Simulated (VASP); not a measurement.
# Run report: TaN, workfunction calculation (part 1 of 2)

TaN (slab, 10 atoms in the cell), computed with Kohn-Sham DFT of a periodic cell, PBE, VASP PAW PBE potentials, recommended, no spin polarisation (VASP 6.6.1).

The structure derives from an entry of the Crystallography Open Database. It belongs to a series of runs on one base structure; here: the (1 0 0) slab of TaN, cut from the database cell, not relaxed.

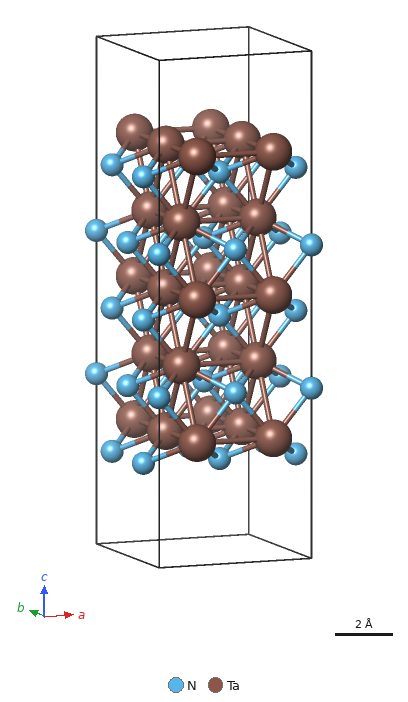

Figure 1. The input geometry (ball-and-stick view of the 2 × 2 repeat of the cell, with the vacuum cut short, seen slightly off an axis).

### Summary

- outcome: converged
- electrons treated: 80
- free energy: −109.0101 eV
- Fermi energy of the self-consistent step: 0.853 eV
- gap on the k-point mesh: none (metallic)
- largest force (length of the vector): 3.478 eV/Å
- hardware: 1 thread of Intel Xeon @ 2.50GHz (Skylake/Cascade Lake), 64 GiB of memory available, shared host
- wall time: 14 min
- peak memory: 0.44 GiB

### Remarks

Spin–orbit coupling is left out, which matters for Ta.

### INCAR
```
ALGO = Normal
DIPOL = 0.5 0.5 0.500
EDIFF = 1E-6
ENCUT = 520
GGA = PE
IDIPOL = 3
ISIF = 2
ISMEAR = 0
LASPH = True
LCHARG = True
LDIPOL = True
LELF = True
LREAL = False
LVACPOTAV = True
LVHAR = True
LWAVE = False
NELM = 60
PREC = Accurate
SIGMA = 0.05
```

### KPOINTS
```
k-points
0
Gamma
  9 9 1
```

### POSCAR
```
TaN
1.0
    2.8830000000      0.0000000000      0.0000000000
    0.0000000000      2.9379988584      0.0000000000
    0.0000000000      0.0000000000     26.0256538065
N Ta
5 5
Direct
    0.0000000000      0.5000000000      0.2881771984
    0.0000000000      0.0000000000      0.3859415684
    0.0000000000      0.5000000000      0.4837059383
    0.0000000000      0.0000000000      0.5814703083
    0.0000000000      0.5000000001      0.6792346783
    0.5000000000      0.0000000001      0.3207653217
    0.5000000000      0.5000000001      0.4185296917
    0.5000000000      0.0000000001      0.5162940617
    0.5000000000      0.5000000001      0.6140584316
    0.5000000000      0.0000000001      0.7118228016
```

Run as:
```bash
cat potpaw_PBE.64/N/POTCAR potpaw_PBE.64/Ta_pv/POTCAR > POTCAR
mpirun -np 1 vasp_std > vasp.out
```

### OSZICAR
```
N       E                     dE             d eps       ncg     rms          rms(c)
DAV:   1     0.792226215304E+03    0.79223E+03   -0.44745E+04  2688   0.158E+03
DAV:   2    -0.614893143897E+02   -0.85372E+03   -0.83253E+03  2840   0.447E+02
DAV:   3    -0.121106328580E+03   -0.59617E+02   -0.58512E+02  2960   0.109E+02
DAV:   4    -0.123496021102E+03   -0.23897E+01   -0.23721E+01  3016   0.219E+01
DAV:   5    -0.123580843526E+03   -0.84822E-01   -0.84599E-01  3000   0.381E+00    0.499E+01
DAV:   6    -0.134822142125E+03   -0.11241E+02   -0.19670E+02  3576   0.634E+01    0.322E+01
DAV:   7    -0.516358831032E+03   -0.38154E+03   -0.57621E+03  3936   0.120E+02    0.232E+02
DAV:   8    -0.427965675665E+03    0.88393E+02   -0.56701E+02  2960   0.970E+01    0.760E+01
DAV:   9    -0.102982372580E+03    0.32498E+03   -0.18284E+03  3976   0.776E+01    0.478E+01
DAV:  10    -0.117183074611E+03   -0.14201E+02   -0.51476E+02  3192   0.641E+01    0.201E+01
DAV:  11    -0.111578587862E+03    0.56045E+01   -0.11330E+02  3256   0.316E+01    0.118E+01
DAV:  12    -0.111713505060E+03   -0.13492E+00   -0.29832E+01  3128   0.187E+01    0.838E+00
DAV:  13    -0.110971561302E+03    0.74194E+00   -0.35189E+00  3064   0.803E+00    0.628E+00
DAV:  14    -0.110419042833E+03    0.55252E+00   -0.17412E+00  3384   0.438E+00    0.530E+00
DAV:  15    -0.109830325464E+03    0.58872E+00   -0.67022E-01  2920   0.339E+00    0.389E+00
DAV:  16    -0.109371080571E+03    0.45924E+00   -0.72657E-01  3376   0.480E+00    0.279E+00
DAV:  17    -0.109267642686E+03    0.10344E+00   -0.30238E-01  2944   0.359E+00    0.243E+00
DAV:  18    -0.109227233027E+03    0.40410E-01   -0.20355E-01  2896   0.300E+00    0.212E+00
DAV:  19    -0.109226027550E+03    0.12055E-02   -0.13052E-01  3000   0.176E+00    0.195E+00
DAV:  20    -0.109173776376E+03    0.52251E-01   -0.21013E-02  2992   0.106E+00    0.171E+00
DAV:  21    -0.109092477574E+03    0.81299E-01   -0.45357E-02  3040   0.210E+00    0.130E+00
DAV:  22    -0.109053405163E+03    0.39072E-01   -0.21698E-02  3256   0.143E+00    0.116E+00
DAV:  23    -0.109028705822E+03    0.24699E-01   -0.16267E-02  3112   0.138E+00    0.102E+00
DAV:  24    -0.109023196021E+03    0.55098E-02   -0.14857E-02  2840   0.655E-01    0.979E-01
DAV:  25    -0.109011475401E+03    0.11721E-01   -0.13969E-02  3200   0.106E+00    0.867E-01
DAV:  26    -0.109010800474E+03    0.67493E-03   -0.56857E-03  3056   0.381E-01    0.780E-01
DAV:  27    -0.109011095601E+03   -0.29513E-03   -0.72305E-04  2920   0.152E-01    0.734E-01
DAV:  28    -0.109011469606E+03   -0.37401E-03   -0.74131E-04  3152   0.150E-01    0.654E-01
DAV:  29    -0.109011195477E+03    0.27413E-03   -0.24655E-04  3048   0.123E-01    0.618E-01
DAV:  30    -0.109010943250E+03    0.25223E-03   -0.35550E-04  2880   0.100E-01    0.572E-01
DAV:  31    -0.109010903415E+03    0.39835E-04   -0.67197E-05  3112   0.404E-02    0.554E-01
DAV:  32    -0.109010804143E+03    0.99272E-04   -0.80546E-05  2728   0.503E-02    0.522E-01
DAV:  33    -0.109010720325E+03    0.83818E-04   -0.44083E-05  2912   0.321E-02    0.481E-01
DAV:  34    -0.109010624894E+03    0.95431E-04   -0.16428E-05  2656   0.289E-02    0.447E-01
DAV:  35    -0.109010581807E+03    0.43087E-04   -0.97984E-06  2568   0.167E-02    0.404E-01
DAV:  36    -0.109010524130E+03    0.57677E-04   -0.73319E-06  2400   0.147E-02    0.377E-01
DAV:  37    -0.109010398831E+03    0.12530E-03   -0.17734E-05  2576   0.343E-02    0.324E-01
DAV:  38    -0.109010308156E+03    0.90674E-04   -0.20754E-05  2456   0.227E-02    0.273E-01
DAV:  39    -0.109010222468E+03    0.85688E-04   -0.16753E-05  2536   0.247E-02    0.217E-01
DAV:  40    -0.109010149981E+03    0.72487E-04   -0.20407E-05  2552   0.280E-02    0.160E-01
DAV:  41    -0.109010119478E+03    0.30503E-04   -0.14261E-05  2824   0.195E-02    0.120E-01
DAV:  42    -0.109010095925E+03    0.23553E-04   -0.88276E-06  2472   0.197E-02    0.926E-02
DAV:  43    -0.109010077823E+03    0.18101E-04   -0.22771E-05  2600   0.303E-02    0.440E-02
DAV:  44    -0.109010077370E+03    0.45327E-06   -0.11858E-05  2856   0.168E-02    0.301E-02
DAV:  45    -0.109010078453E+03   -0.10832E-05   -0.22244E-06  2040   0.956E-03    0.173E-02
DAV:  46    -0.109010080557E+03   -0.21036E-05   -0.26049E-06  2144   0.995E-03    0.654E-03
DAV:  47    -0.109010082778E+03   -0.22216E-05   -0.31541E-06  2136   0.897E-03    0.135E-03
DAV:  48    -0.109010083308E+03   -0.52986E-06   -0.53214E-07  1800   0.383E-03
   1 F= -.10901008E+03 E0= -.10900780E+03  d E =-.457035E-02
```

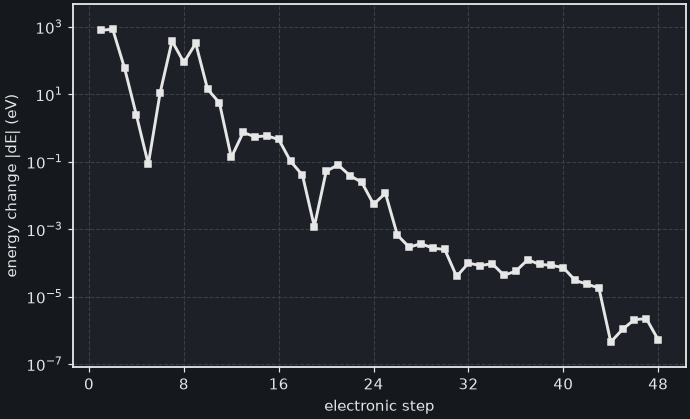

Figure 2. Convergence of the self-consistent field: energy change |dE| against the electronic step. It takes 48 electronic steps. The density is held fixed in the first few steps, and dE rises again when its update begins.

### Parts of OUTCAR
```
EDIFF = 1E-6
   ENCUT = 520
   GGA = PE
   ISIF = 2
   ISMEAR = 0
   LASPH = True
   LREAL = False
   NELM = 60
   PREC = Accurate

 ion  position               nearest neighbor table
   1  0.000  0.500  0.288-   6 2.23   6 2.23   6 2.23   6 2.23
   2  0.000  0.000  0.386-   7 2.23   7 2.23   7 2.23   7 2.23   6 2.23   6 2.23
   3  0.000  0.500  0.484-   7 2.23   7 2.23   8 2.23   8 2.23   8 2.23   8 2.23
   4  0.000  0.000  0.581-   8 2.23   8 2.23   9 2.23   9 2.23   9 2.23   9 2.23
   5  0.000  0.500  0.679-  10 2.23  10 2.23  10 2.23  10 2.23   9 2.23   9 2.23
   6  0.500  0.000  0.321-   1 2.23   1 2.23   1 2.23   1 2.23   2 2.23   2 2.23   7 2.94   7 2.94

   7  0.500  0.500  0.419-   3 2.23   3 2.23   2 2.23   2 2.23   2 2.23   2 2.23   8 2.94   8 2.94
                             6 2.94   6 2.94
   8  0.500  0.000  0.516-   4 2.23   4 2.23   3 2.23   3 2.23   3 2.23   3 2.23   9 2.94   9 2.94
                             7 2.94   7 2.94
   9  0.500  0.500  0.614-   4 2.23   4 2.23   4 2.23   4 2.23   5 2.23   5 2.23   8 2.94   8 2.94
                            10 2.94  10 2.94
  10  0.500  0.000  0.712-   5 2.23   5 2.23   5 2.23   5 2.23   9 2.94   9 2.94

  LATTYP: Found a simple orthorhombic cell.
 ALAT       =     2.8830000000
 B/A-ratio  =     1.0190769540
 C/A-ratio  =     9.0272819308

  Lattice vectors:

 A1 = (   2.8830000000,   0.0000000000,   0.0000000000)
 A2 = (   0.0000000000,   2.9379988584,   0.0000000000)
 A3 = (   0.0000000000,   0.0000000000,  26.0256538065)

Analysis of symmetry for initial positions (statically):
=====================================================================
 Subroutine PRICEL returns:
 Original cell was already a primitive cell.

 Routine SETGRP: Setting up the symmetry group for a
 simple orthorhombic supercell.

 Subroutine GETGRP returns: Found  4 space group operations
 (whereof  4 operations were pure point group operations)
 out of a pool of  8 trial point group operations.

The static configuration has the point symmetry C_2v.

Analysis of symmetry for dynamics (positions and initial velocities):
=====================================================================
 Subroutine PRICEL returns:
 Original cell was already a primitive cell.

 Routine SETGRP: Setting up the symmetry group for a
 simple orthorhombic supercell.

 Subroutine GETGRP returns: Found  4 space group operations
 (whereof  4 operations were pure point group operations)
 out of a pool of  8 trial point group operations.

The dynamic configuration has the point symmetry C_2v.

 Subroutine INISYM returns: Found  4 space group operations
 (whereof  4 operations are pure point group operations),
 and found     1 'primitive' translations

----------------------------------------------------------------------------------------

                                     Primitive cell

  volume of cell :     220.4438

  direct lattice vectors                    reciprocal lattice vectors
     2.883000000  0.000000000  0.000000000     0.346860909  0.000000000  0.000000000
     0.000000000  2.937998858  0.000000000     0.000000000  0.340367729  0.000000000
     0.000000000  0.000000000 26.025653806     0.000000000  0.000000000  0.038423626

  length of vectors
     2.883000000  2.937998858 26.025653806     0.346860909  0.340367729  0.038423626

  position of ions in fractional coordinates (direct lattice)
     0.000000000  0.500000000  0.288177198
     0.000000000  0.000000000  0.385941568
     0.000000000  0.500000000  0.483705938
     0.000000000  0.000000000  0.581470308
     0.000000000  0.500000000  0.679234678
     0.500000000  0.000000000  0.320765322
     0.500000000  0.500000000  0.418529692
     0.500000000  0.000000000  0.516294062
     0.500000000  0.500000000  0.614058432
     0.500000000  0.000000000  0.711822802

  ion indices of the primitive-cell ions
   primitive index   ion index
                 1           1
                 2           2
                 3           3
                 4           4
                 5           5
                 6           6
                 7           7
                 8           8
                 9           9
                10          10

----------------------------------------------------------------------------------------

 KPOINTS: k-points

Automatic generation of k-mesh.
 Grid dimensions read from file:
 generate k-points for:    9    9    1

 Generating k-lattice:

  Cartesian coordinates                     Fractional coordinates (reciprocal lattice)
     0.038540101  0.000000000  0.000000000     0.111111111  0.000000000  0.000000000
     0.000000000  0.037818637  0.000000000     0.000000000  0.111111111  0.000000000
     0.000000000  0.000000000  0.038423626     0.000000000  0.000000000  1.000000000

  Length of vectors
     0.038540101  0.037818637  0.038423626

  Shift w.r.t. Gamma in fractional coordinates (k-lattice)
     0.000000000  0.000000000  0.000000000

 Subroutine IBZKPT returns following result:
 ===========================================

 Found     25 irreducible k-points:

 Following reciprocal coordinates:
            Coordinates               Weight
  0.000000  0.000000  0.000000      1.000000
  0.111111  0.000000  0.000000      2.000000
  0.222222  0.000000  0.000000      2.000000
  0.333333  0.000000  0.000000      2.000000
  0.444444  0.000000  0.000000      2.000000
  0.000000  0.111111  0.000000      2.000000
  0.111111  0.111111  0.000000      4.000000
  0.222222  0.111111  0.000000      4.000000
  0.333333  0.111111  0.000000      4.000000
  0.444444  0.111111  0.000000      4.000000
  0.000000  0.222222  0.000000      2.000000
  0.111111  0.222222  0.000000      4.000000
  0.222222  0.222222  0.000000      4.000000
  0.333333  0.222222  0.000000      4.000000
  0.444444  0.222222  0.000000      4.000000
  0.000000  0.333333  0.000000      2.000000
  0.111111  0.333333  0.000000      4.000000
  0.222222  0.333333  0.000000      4.000000
  0.333333  0.333333  0.000000      4.000000
  0.444444  0.333333  0.000000      4.000000
  0.000000  0.444444  0.000000      2.000000
  0.111111  0.444444  0.000000      4.000000
  0.222222  0.444444  0.000000      4.000000
  0.333333  0.444444  0.000000      4.000000
   k-points           NKPTS =     25   k-points in BZ     NKDIM =     25   number of bands    NBANDS=     48
   number of dos      NEDOS =    301   number of ions     NIONS =     10
   total plane-waves  NPLWV = 112896
   dimension x,y,z NGX =    24 NGY =   24 NGZ =  196
   dimension x,y,z NGXF=    48 NGYF=   48 NGZF=  392
   ions per type =               5   5
   NGX,Y,Z   is equivalent  to a cutoff of  13.84, 13.58, 12.52 a.u.
   NGXF,Y,Z  is equivalent  to a cutoff of  27.68, 27.16, 25.04 a.u.
 SYSTEM =  unknown system
   PREC   = accura    normal or accurate (medium, high low for compatibility)
   ISTART =      0    job   : 0-new  1-cont  2-samecut
   ICHARG =      2    charge: 1-file 2-atom 10-const
   ISPIN  =      1    spin polarized calculation?
   LNONCOLLINEAR =      F non collinear calculations
   LSORBIT =      F    spin-orbit coupling
   LASPH  =      T    aspherical Exc in radial PAW
   ENCUT  =  520.0 eV  38.22 Ry    6.18 a.u.   5.36  5.46 48.39*2*pi/ulx,y,z
   NELM   =     60;   NELMIN=  2; NELMDL= -5     # of ELM steps
   EDIFF  = 0.1E-05   stopping-criterion for ELM
   LREAL  =      F    real-space projection
   EDIFFG = 0.1E-04   stopping-criterion for IOM
   NSW    =      0    number of steps for IOM
   IBRION =     -1    ionic relax: 0-MD 1-quasi-New 2-CG
   NFREE  =      0    steps in history (QN), initial steepest desc. (CG)
   ISIF   =      2    stress and relaxation
   ISYM   =      2    0-nonsym 1-usesym 2-fastsym
   POTIM  = 0.5000    time-step for ionic-motion
   TEBEG  =    0.0;   TEEND  =   0.0 temperature during run
   PSTRESS=    0.0 pullay stress
   NELECT =      80.0000    total number of electrons
   NUPDOWN=      -1.0000    fix difference up-down
   EMIN   =  10.00;   EMAX   =-10.00  energy-range for DOS
   EFERMI =   0.00;   METHOD = LEGACY
   ISMEAR =     0;   SIGMA  =   0.05  broadening in eV -4-tet -1-fermi 0-gaus
   EFERMI_NEDOS =   21; number of points for ismear=-14 and -15
   IALGO  =     38    algorithm
   IMIX   =      4    mixing-type and parameters
     AMIX     =   0.40;   BMIX     =  1.00
     AMIX_MAG =   1.60;   BMIX_MAG =  1.00
  volume/ion in A,a.u.               =      22.04       148.76
  Fermi-wavevector in a.u.,A,eV,Ry     =   1.167720  2.206672 18.552508  1.363571
  Thomas-Fermi vector in A             =   2.304217
   LORBIT       =      0    0 simple, 1 ext, 2 COOP (PROOUT), +10 PAW based schemes
   GGA     = PE    functional components
   LHFCALC =     F    Hartree Fock is set to
   AEXX    =    0.0000 exact exchange contribution
   IVDW    =     0    specifies the selected vdW correction
   LEPSILON=     F    determine dielectric tensor
   LRPA    =     F    only Hartree local field effects (RPA)
 non-spin polarized calculation
 Gauss-broadening in eV      SIGMA  =   0.05
  energy-cutoff  :      520.00
  volume of cell :      220.44
 maximum number of plane-waves:      5993
 NGX is ok and might be reduce to    24
   NGX = 11   NGY = 11   NGZ = 97

 dipolmoment           0.000000      0.000000      1.727972 electrons x Angstroem

 number of electron      79.9999997 magnetization

 dipolmoment           0.000000      0.000000     -0.050660 electrons x Angstroem
```
